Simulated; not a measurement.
# Ionising polonium step by step, Po⁶³⁺ to Po⁸³⁺

Aim: the successive ionisation energies of polonium, each ion in the ground configuration that NIST lists, set against the tabulated values. Each value is a difference of total energies (Δ-SCF).

Program: a radial shooting solver on a logarithmic mesh, Libxc functionals. Level of theory: scalar-relativistic Kohn-Sham, r2SCAN, spin-polarised, spherical densities, finite nucleus; open shells are filled with parallel spins first. These are calculated values, not measurements, unless marked.

## Step 1: The atom as given

```
element             : polonium (Z = 84)
charges             : 63 to 83
first configuration : [Ar] 3d3
last configuration  : 1s1
```

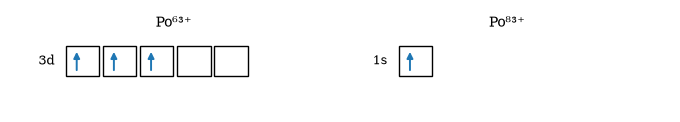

The shells outside the core, filled by Hund's rule for the drawing.

In the logs a row gives level, spin channel, occupation and eigenvalue; Etot, Ekin, Encl (electron-nucleus), Eh (Hartree) and Exc are energies, all in hartree; err is the last residual, it the number of iterations.

## Step 2: Po⁶³⁺, [Ar] 3d3

Input:

```text
Z 84
configuration [Ar] 3d3 4s0 4p0
relativity scalar-relativistic
functional r2scan,r2scan
spin polarised
nucleus finite rms 5.5628 fm
c 137.035999084
```

The log of the run:

```text
1s      1   1.0000       -3602.67751033
2s      1   1.0000        -789.26005443
2p      1   3.0000        -698.77162214
3s      1   1.0000        -301.65372189
3p      1   3.0000        -275.28978292
3d      1   3.0000        -253.01591327
4s      1   0.0000        -154.94116011
4p      1   0.0000        -144.52790671
1s      2   1.0000       -3602.67558320
2s      2   1.0000        -788.33433146
2p      2   3.0000        -698.01795601
3s      2   1.0000        -300.63644735
3p      2   3.0000        -274.25622539
3d      2   0.0000        -251.65184320
4s      2   0.0000        -154.29181637
4p      2   0.0000        -143.85506619
Etot -18026.076926843205
Ekin 21001.13657427205
Encl -40929.36290580322
Eh 2131.805915737807
Exc -229.6565110498468
err 5.451673931867065e-06
it 10
```

Highest occupied level: 3d up at -6884.9 eV.

From the orbitals of this run (lengths in bohr):

```
  level  occupation  energy (eV)     <r>  outermost maximum (interpolated)  90 % within  nodes
  3p up           3      -7491.0  0.1605                             0.150        0.238      1
3p down           3      -7462.9  0.1608                             0.151        0.239      1
  3d up           3      -6884.9  0.1431                             0.121        0.218      0
3d down           0      -6847.8  0.1435                             0.121        0.219      0
  4s up           0      -4216.2  0.3062                             0.307        0.432      3
4s down           0      -4198.5  0.3066                             0.307        0.433      3
  4p up           0      -3932.8  0.3129                             0.315        0.446      2
4p down           0      -3914.5  0.3134                             0.315        0.447      2
```

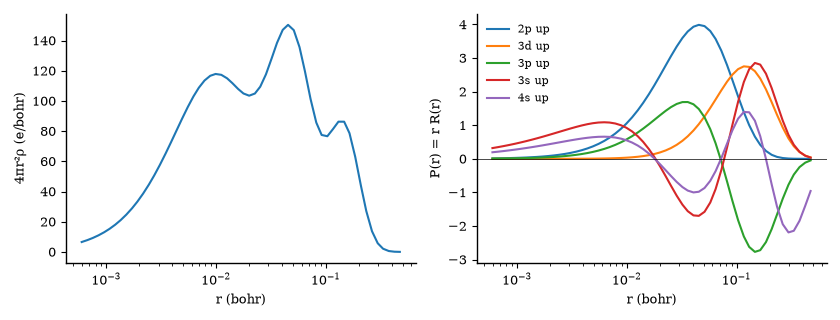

Left: shells in the radial density. Right: radial functions of the outer levels.

## Step 3: Po⁶⁴⁺, [Ar] 3d2

Settings, as their differences from step 2:

```diff
@@ -1,3 +1,3 @@
 Z 84
-configuration [Ar] 3d3 4s0 4p0
+configuration [Ar] 3d2
 relativity scalar-relativistic
```

The log of the run:

```text
1s      1   1.0000       -3610.41941041
2s      1   1.0000        -796.55402849
2p      1   3.0000        -706.16484739
3s      1   1.0000        -307.09012475
3p      1   3.0000        -280.71749892
3d      1   2.0000        -258.77099880
1s      2   1.0000       -3610.41794230
2s      2   1.0000        -795.91261543
2p      2   3.0000        -705.64163484
3s      2   1.0000        -306.37501365
3p      2   3.0000        -279.99141089
3d      2   0.0000        -257.81168526
Etot -17770.315568794616
Ekin 20741.880692506413
Encl -40284.24483414095
Eh 1994.338706354474
Exc -222.2901335145532
err 5.93781922596238e-06
it 10
```

Ionisation energy of Po⁶³⁺: 6959.6 eV. The top filled level is 3d up, -7041.5 eV.

## Step 4: Po⁶⁵⁺, [Ar] 3d1

Settings, as their differences from step 3:

```diff
@@ -1,3 +1,3 @@
 Z 84
-configuration [Ar] 3d2
+configuration [Ar] 3d1
 relativity scalar-relativistic
```

The log of the run:

```text
1s      1   1.0000       -3618.24672480
2s      1   1.0000        -803.90344997
2p      1   3.0000        -713.61834926
3s      1   1.0000        -312.53593693
3p      1   3.0000        -286.15745799
3d      1   1.0000        -264.53836096
1s      2   1.0000       -3618.24590463
2s      2   1.0000        -803.56721527
2p      2   3.0000        -713.34371326
3s      2   1.0000        -312.15644359
3p      2   3.0000        -285.77270095
3d      2   0.0000        -264.02879219
Etot -17508.793224490364
Ekin 20476.683082715885
Encl -39632.00054327164
Eh 1861.793950460006
Exc -215.26971439461374
err 6.177206937357067e-06
it 10
```

Removing an electron from Po⁶⁴⁺ costs 7116.4 eV. The top filled level is 3d up, -7198.5 eV.

## Step 5: Po⁶⁶⁺, [Ar]

Settings, as their differences from step 4:

```diff
@@ -1,3 +1,3 @@
 Z 84
-configuration [Ar] 3d1
+configuration [Ar] 4s0 3d0
 relativity scalar-relativistic
```

The log of the run:

```text
1s      1   1.0000       -3626.15885887
2s      1   1.0000        -811.29776335
2p      1   3.0000        -721.12371816
3s      1   1.0000        -317.98022939
3p      1   3.0000        -291.59968393
4s      1   0.0000        -165.22295090
3d      1   0.0000        -270.30295379
1s      2   1.0000       -3626.15885887
2s      2   1.0000        -811.29776335
2p      2   3.0000        -721.12371816
3s      2   1.0000        -317.98022939
3p      2   3.0000        -291.59968393
4s      2   0.0000        -165.22295090
3d      2   0.0000        -270.30295379
Etot -17241.504043463017
Ekin 20205.536176639132
Encl -38972.682659949714
Eh 1734.2931157423045
Exc -208.65067589473864
err 6.637162508958674e-06
it 10
```

Ionisation energy of Po⁶⁵⁺: 7273.3 eV. The top filled level is 3p, -7934.8 eV.

## Step 6: Po⁶⁷⁺, [Ne] 3s2 3p5

Settings, as their differences from step 5:

```diff
@@ -1,3 +1,3 @@
 Z 84
-configuration [Ar] 4s0 3d0
+configuration [Ne] 3s2 3p5
 relativity scalar-relativistic
```

The log of the run:

```text
1s      1   1.0000       -3634.55886332
2s      1   1.0000        -818.45708607
2p      1   3.0000        -728.42756087
3s      1   1.0000        -323.57740311
3p      1   3.0000        -297.21070594
1s      2   1.0000       -3634.31196611
2s      2   1.0000        -818.38042411
2p      2   3.0000        -728.24845561
3s      2   1.0000        -323.02369598
3p      2   2.0000        -296.65285826
Etot -16947.554605187805
Ekin 19895.768277029223
Encl -38259.039437252104
Eh 1617.584971420736
Exc -201.86841638566068
err 5.8749962147736635e-06
it 10
```

Ionisation energy of Po⁶⁶⁺: 7998.8 eV. 3p down is the highest filled level (-8072.3 eV).

## Step 7: Po⁶⁸⁺, [Ne] 3s2 3p4

Settings, as their differences from step 6:

```diff
@@ -1,3 +1,3 @@
 Z 84
-configuration [Ne] 3s2 3p5
+configuration [Ne] 3s2 3p4 4s0 3d0
 relativity scalar-relativistic
```

The log of the run:

```text
1s      1   1.0000       -3643.02933233
2s      1   1.0000        -825.66657076
2p      1   3.0000        -735.78407194
3s      1   1.0000        -329.20680028
3p      1   3.0000        -302.85621617
4s      1   0.0000        -172.50640363
3d      1   0.0000        -282.06116951
1s      2   1.0000       -3642.52511416
2s      2   1.0000        -825.47982980
2p      2   3.0000        -735.39297680
3s      2   1.0000        -327.99860471
3p      2   1.0000        -301.64196996
4s      2   0.0000        -171.83732349
3d      2   0.0000        -281.07756275
Etot -16648.571268701064
Ekin 19580.635644014088
Encl -37539.27362242581
Eh 1505.7045172703583
Exc -195.6378075596969
err 5.9397575623511946e-06
it 10
```

Removing an electron from Po⁶⁷⁺ costs 8135.8 eV. Highest occupied level: 3p down at -8208.1 eV.

## Step 8: Po⁶⁹⁺, [Ne] 3s2 3p3

Settings, as their differences from step 7:

```diff
@@ -1,3 +1,3 @@
 Z 84
-configuration [Ne] 3s2 3p4 4s0 3d0
+configuration [Ne] 3s2 3p3
 relativity scalar-relativistic
```

The log of the run:

```text
1s      1   1.0000       -3651.56869608
2s      1   1.0000        -832.92518990
2p      1   3.0000        -743.19218753
3s      1   1.0000        -334.86824436
3p      1   3.0000        -308.53581666
1s      2   1.0000       -3650.79645535
2s      2   1.0000        -832.61525177
2p      2   3.0000        -742.57058796
3s      2   1.0000        -332.73752124
3p      2   0.0000        -306.43099706
Etot -16344.675611226277
Ekin 19260.27152179244
Encl -36813.559360226594
Eh 1398.73117616704
Exc -190.1189489591643
err 5.969937343696937e-06
it 10
```

Removing an electron from Po⁶⁸⁺ costs 8269.4 eV. 3p up is the highest filled level (-8395.7 eV).

## Step 9: Po⁷⁰⁺, [Ne] 3s2 3p2

Settings, as their differences from step 8:

```diff
@@ -1,3 +1,3 @@
 Z 84
-configuration [Ne] 3s2 3p3
+configuration [Ne] 3s2 3p2
 relativity scalar-relativistic
```

The log of the run:

```text
1s      1   1.0000       -3659.95150580
2s      1   1.0000        -840.17206656
2p      1   3.0000        -750.48747445
3s      1   1.0000        -340.00644432
3p      1   2.0000        -313.69100524
1s      2   1.0000       -3659.42577137
2s      2   1.0000        -839.93785614
2p      2   3.0000        -750.04407026
3s      2   1.0000        -338.42924958
3p      2   0.0000        -312.14381404
Etot -16033.711546703056
Ekin 18932.29617089573
Encl -36079.34076170526
Eh 1296.4876813703968
Exc -183.15463726392386
err 7.066087719872998e-06
it 9
```

Removing an electron from Po⁶⁹⁺ costs 8461.8 eV. The top filled level is 3p up, -8536.0 eV.

## Step 10: Po⁷¹⁺, [Ne] 3s2 3p1

Settings, as their differences from step 9:

```diff
@@ -1,3 +1,3 @@
 Z 84
-configuration [Ne] 3s2 3p2
+configuration [Ne] 3s2 3p1 4s0 3d0
 relativity scalar-relativistic
```

The log of the run:

```text
1s      1   1.0000       -3668.39405390
2s      1   1.0000        -847.43416555
2p      1   3.0000        -757.80123726
3s      1   1.0000        -345.07513233
3p      1   1.0000        -318.78125924
4s      1   0.0000        -182.95415544
3d      1   0.0000        -299.00776959
1s      2   1.0000       -3668.12563940
2s      2   1.0000        -847.31020361
2p      2   3.0000        -757.56992725
3s      2   1.0000        -344.15181203
3p      2   0.0000        -317.88996326
4s      2   0.0000        -182.04225508
3d      2   0.0000        -298.31583785
Etot -15717.61051304384
Ekin 18598.834721452484
Encl -35338.97993806626
Eh 1199.2883583465727
Exc -176.75365477663757
err 5.575617782030131e-06
it 9
```

Removing an electron from Po⁷⁰⁺ costs 8601.5 eV. 3p up is the highest filled level (-8674.5 eV).

## Step 11: Po⁷²⁺, [Ne] 3s2

Input:

```text
Z 84
configuration [Ne] 3s2 3p0 4s0
relativity scalar-relativistic
functional r2scan,r2scan
spin polarised
nucleus finite rms 5.5628 fm
c 137.035999084
```

The log of the run:

```text
1s      1   1.0000       -3676.89446281
2s      1   1.0000        -854.73137699
2p      1   3.0000        -765.14716397
3s      1   1.0000        -349.90402601
3p      1   0.0000        -323.66769273
4s      1   0.0000        -185.81836410
1s      2   1.0000       -3676.89446281
2s      2   1.0000        -854.73137699
2p      2   3.0000        -765.14716397
3s      2   1.0000        -349.90402601
3p      2   0.0000        -323.66769273
4s      2   0.0000        -185.81836410
Etot -15396.495552111233
Ekin 18260.020895902948
Encl -34592.651026866384
Eh 1107.2122184343862
Exc -171.07763958218237
err 4.540247447935642e-06
it 9
```

E(Po⁷²⁺) − E(Po⁷¹⁺) = 8738.0 eV. The top filled level is 3s, -9521.4 eV.

## Step 12: Po⁷³⁺, [Ne] 3s1

Settings, as their differences from step 11:

```diff
@@ -1,3 +1,3 @@
 Z 84
-configuration [Ne] 3s2 3p0 4s0
+configuration [Ne] 3s1
 relativity scalar-relativistic
```

The log of the run:

```text
1s      1   1.0000       -3685.52916857
2s      1   1.0000        -862.09405618
2p      1   3.0000        -772.60105645
3s      1   1.0000        -355.65970514
1s      2   1.0000       -3685.32954561
2s      2   1.0000        -861.90816587
2p      2   3.0000        -772.39434820
3s      2   0.0000        -352.79186436
Etot -15044.751813054112
Ekin 17860.386355470924
Encl -33760.80002297884
Eh 1021.9906698109539
Exc -166.32881535715234
err 4.5599226846027544e-06
it 9
```

Removing an electron from Po⁷²⁺ costs 9571.4 eV. 3s up is the highest filled level (-9678.0 eV).

## Step 13: Po⁷⁴⁺, [Ne]

Settings, as their differences from step 12:

```diff
@@ -1,3 +1,3 @@
 Z 84
-configuration [Ne] 3s1
+configuration [Ne]
 relativity scalar-relativistic
```

The log of the run:

```text
1s      1   1.0000       -3694.02696857
2s      1   1.0000        -869.31303878
2p      1   3.0000        -779.89235805
1s      2   1.0000       -3694.02696857
2s      2   1.0000        -869.31303878
2p      2   3.0000        -779.89235805
Etot -14687.229635284499
Ekin 17454.098216598984
Encl -32921.78096326981
Eh 942.0122578821315
Exc -161.55914649580419
err 2.116844775459105e-06
it 8
```

E(Po⁷⁴⁺) − E(Po⁷³⁺) = 9728.7 eV. Highest occupied level: 2p at -21222 eV.

## Step 14: Po⁷⁵⁺, [He] 2s2 2p5

Settings, as their differences from step 13:

```diff
@@ -1,3 +1,3 @@
 Z 84
-configuration [Ne]
+configuration [He] 2s2 2p5
 relativity scalar-relativistic
```

The log of the run:

```text
1s      1   1.0000       -3714.67210784
2s      1   1.0000        -883.83444574
2p      1   3.0000        -795.25381522
1s      2   1.0000       -3713.71721060
2s      2   1.0000        -882.55950806
2p      2   2.0000        -793.67818867
Etot -13900.80297601954
Ekin 16611.937044231905
Encl -31153.934838916233
Eh 787.7895647566445
Exc -146.59474609185688
err 1.570184084267941e-06
it 8
```

E(Po⁷⁵⁺) − E(Po⁷⁴⁺) = 21400 eV. 2p down is the highest filled level (-21597 eV).

## Step 15: Po⁷⁶⁺, [He] 2s2 2p4

Settings, as their differences from step 14:

```diff
@@ -1,3 +1,3 @@
 Z 84
-configuration [He] 2s2 2p5
+configuration [He] 2s2 2p4
 relativity scalar-relativistic
```

The log of the run:

```text
1s      1   1.0000       -3735.49848954
2s      1   1.0000        -898.45533580
2p      1   3.0000        -810.73658242
1s      2   1.0000       -3733.47630418
2s      2   1.0000        -895.56656923
2p      2   1.0000        -807.20188504
Etot -13100.686284330955
Ekin 15754.529510207181
Encl -29369.773629285482
Eh 647.7884002910482
Exc -133.23056554370234
err 1.2781465187117896e-06
it 8
```

Removing an electron from Po⁷⁵⁺ costs 21772 eV. Highest occupied level: 2p down at -21965 eV.

## Step 16: Po⁷⁷⁺, [He] 2s2 2p3

Settings, as their differences from step 15:

```diff
@@ -1,3 +1,3 @@
 Z 84
-configuration [He] 2s2 2p4
+configuration [He] 2s2 2p3
 relativity scalar-relativistic
```

The log of the run:

```text
1s      1   1.0000       -3756.49987339
2s      1   1.0000        -913.17335137
2p      1   3.0000        -826.33755502
1s      2   1.0000       -3753.17256134
2s      2   1.0000        -907.98406545
2p      2   0.0000        -820.14736819
Etot -12287.275956060384
Ekin 14882.31765717299
Encl -27569.852337024942
Eh 522.2659980948117
Exc -122.0072743032436
err 1.370864747326326e-06
it 8
```

E(Po⁷⁷⁺) − E(Po⁷⁶⁺) = 22134 eV. The top filled level is 2p up, -22486 eV.

## Step 17: Po⁷⁸⁺, [He] 2s2 2p2

Settings, as their differences from step 16:

```diff
@@ -1,3 +1,3 @@
 Z 84
-configuration [He] 2s2 2p3
+configuration [He] 2s2 2p2
 relativity scalar-relativistic
```

The log of the run:

```text
1s      1   1.0000       -3776.77348395
2s      1   1.0000        -926.72950317
2p      1   2.0000        -840.48873934
1s      2   1.0000       -3774.39504089
2s      2   1.0000        -922.81238116
2p      2   0.0000        -835.86568238
Etot -11454.135574245123
Ekin 13988.032286865744
Encl -25746.743712069045
Eh 411.14019769421384
Exc -106.56434673603607
err 1.2921617577657415e-06
it 8
```

E(Po⁷⁸⁺) − E(Po⁷⁷⁺) = 22671 eV. 2p up is the highest filled level (-22871 eV).

## Step 18: Po⁷⁹⁺, [He] 2s2 2p1

Settings, as their differences from step 17:

```diff
@@ -1,3 +1,3 @@
 Z 84
-configuration [He] 2s2 2p2
+configuration [He] 2s2 2p1
 relativity scalar-relativistic
```

The log of the run:

```text
1s      1   1.0000       -3797.10990149
2s      1   1.0000        -940.04282952
2p      1   1.0000        -854.36976054
1s      2   1.0000       -3795.79845337
2s      2   1.0000        -937.73861121
2p      2   0.0000        -851.70392556
Etot -10606.940130182376
Ekin 13078.028734521278
Encl -23907.205251683597
Eh 314.9936156503154
Exc -92.75722867037274
err 1.2392975947379896e-06
it 8
```

Removing an electron from Po⁷⁸⁺ costs 23053 eV. 2p up is the highest filled level (-23249 eV).

## Step 19: Po⁸⁰⁺, [He] 2s2

Settings, as their differences from step 18:

```diff
@@ -1,3 +1,3 @@
 Z 84
-configuration [He] 2s2 2p1
+configuration [He] 2s2
 relativity scalar-relativistic
```

The log of the run:

```text
1s      1   1.0000       -3817.37773392
2s      1   1.0000        -952.75852952
1s      2   1.0000       -3817.37773392
2s      2   1.0000        -952.75852952
Etot -9746.096468678583
Ekin 12152.756626933071
Encl -22051.79327480932
Eh 234.07627319308602
Exc -81.13609399542122
err 1.365349425363749e-06
it 8
```

Removing an electron from Po⁷⁹⁺ costs 23425 eV. 2s is the highest filled level (-25926 eV).

## Step 20: Po⁸¹⁺, [He] 2s1

Settings, as their differences from step 19:

```diff
@@ -1,3 +1,3 @@
 Z 84
-configuration [He] 2s2
+configuration [He] 2s1
 relativity scalar-relativistic
```

The log of the run:

```text
1s      1   1.0000       -3837.76303491
2s      1   1.0000        -967.21371018
1s      2   1.0000       -3836.65491066
2s      2   0.0000        -954.06064038
Etot -8788.719728984468
Ekin 11012.18127380515
Encl -19900.900827748905
Eh 171.78936903331518
Exc -71.78954407402779
err 1.0657110015469228e-06
it 8
```

Ionisation energy of Po⁸⁰⁺: 26052 eV. Highest occupied level: 2s up at -26319 eV.

## Step 21: Po⁸²⁺, [He]

Settings, as their differences from step 20:

```diff
@@ -1,3 +1,3 @@
 Z 84
-configuration [He] 2s1
+configuration [He] 2s0 2p0
 relativity scalar-relativistic
```

The log of the run:

```text
1s      1   1.0000       -3857.16724216
2s      1   0.0000        -968.54550360
2p      1   0.0000        -886.96597533
1s      2   1.0000       -3857.16724216
2s      2   0.0000        -968.54550360
2p      2   0.0000        -886.96597533
Etot -7816.765517281613
Ekin 9853.67684577778
Encl -17731.59578652706
Eh 123.55146694131663
Exc -62.398043473648215
err 8.789809299651405e-08
it 7
```

E(Po⁸²⁺) − E(Po⁸¹⁺) = 26448 eV. Highest occupied level: 1s at -104959 eV.

## Step 22: Po⁸³⁺, 1s1

Settings, as their differences from step 21:

```diff
@@ -1,3 +1,3 @@
 Z 84
-configuration [He] 2s0 2p0
+configuration 1s1
 relativity scalar-relativistic
```

The log of the run:

```text
1s      1   1.0000       -3918.89127333
Etot -3939.335107414189
Ekin 4973.07280225928
Encl -8912.12011356583
Eh 31.060019472715567
Exc -31.347815580354926
err 2.3867737621074924e-06
it 7
```

Removing an electron from Po⁸²⁺ costs 105510 eV. 1s up is the highest filled level (-106638 eV).

## Step 23: Results

```
species  configuration  Δ-SCF (eV)  −ε(HOMO) (eV)          NIST (eV)  error (%)
  Po⁶³⁺       [Ar] 3d3      6959.6         6884.9      7015 (theory)       -0.8
  Po⁶⁴⁺       [Ar] 3d2      7116.4         7041.5      7191 (theory)       -1.0
  Po⁶⁵⁺       [Ar] 3d1      7273.3         7198.5      7350 (theory)       -1.0
  Po⁶⁶⁺           [Ar]      7998.8         7934.8      7810 (theory)       +2.4
  Po⁶⁷⁺   [Ne] 3s2 3p5      8135.8         8072.3      7950 (theory)       +2.3
  Po⁶⁸⁺   [Ne] 3s2 3p4      8269.4         8208.1      8100 (theory)       +2.1
  Po⁶⁹⁺   [Ne] 3s2 3p3      8461.8         8395.7      8240 (theory)       +2.7
  Po⁷⁰⁺   [Ne] 3s2 3p2      8601.5         8536.0      9050 (theory)       -5.0
  Po⁷¹⁺   [Ne] 3s2 3p1      8738.0         8674.5      9220 (theory)       -5.2
  Po⁷²⁺       [Ne] 3s2      9571.4         9521.4      9550 (theory)       +0.2
  Po⁷³⁺       [Ne] 3s1      9728.7         9678.0      9710 (theory)       +0.2
  Po⁷⁴⁺           [Ne]       21400          21222     20670 (theory)       +3.5
  Po⁷⁵⁺   [He] 2s2 2p5       21772          21597     21050 (theory)       +3.4
  Po⁷⁶⁺   [He] 2s2 2p4       22134          21965     21470 (theory)       +3.1
  Po⁷⁷⁺   [He] 2s2 2p3       22671          22486     21860 (theory)       +3.7
  Po⁷⁸⁺   [He] 2s2 2p2       23053          22871     24860 (theory)       -7.3
  Po⁷⁹⁺   [He] 2s2 2p1       23425          23249     25360 (theory)       -7.6
  Po⁸⁰⁺       [He] 2s2       26052          25926     25990 (theory)       +0.2
  Po⁸¹⁺       [He] 2s1       26448          26319   26390.4 (theory)       +0.2
  Po⁸²⁺           [He]      105510         104959  105064.3 (theory)       +0.4
  Po⁸³⁺            1s1      107195         106638  106983.4 (theory)       +0.2
```

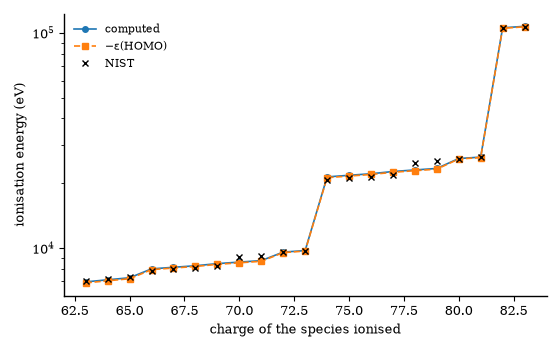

Ionisation energy against charge, on a logarithmic scale.

**Reading.** Reference values: NIST Atomic Spectra Database (exp. measured, semi-emp. semi-empirical, theory a theoretical value adopted there). Per unit of the charge left behind, the cost jumps most at Po⁸²⁺ ([He]): from 26448 to 105510 eV. There the highest level belongs to another shell. Minus the highest eigenvalue gives 99 to 100 % of the Δ-SCF value along the ladder. Open shells are spherical and high-spin; term and fine-structure splittings are not resolved. Spin-orbit splitting is averaged out at the scalar-relativistic level.

Time and hardware: 21 timed runs behind this needed 0.02 to 0.13 s of wall time each (median 0.08 s), on one thread (processor not recorded).
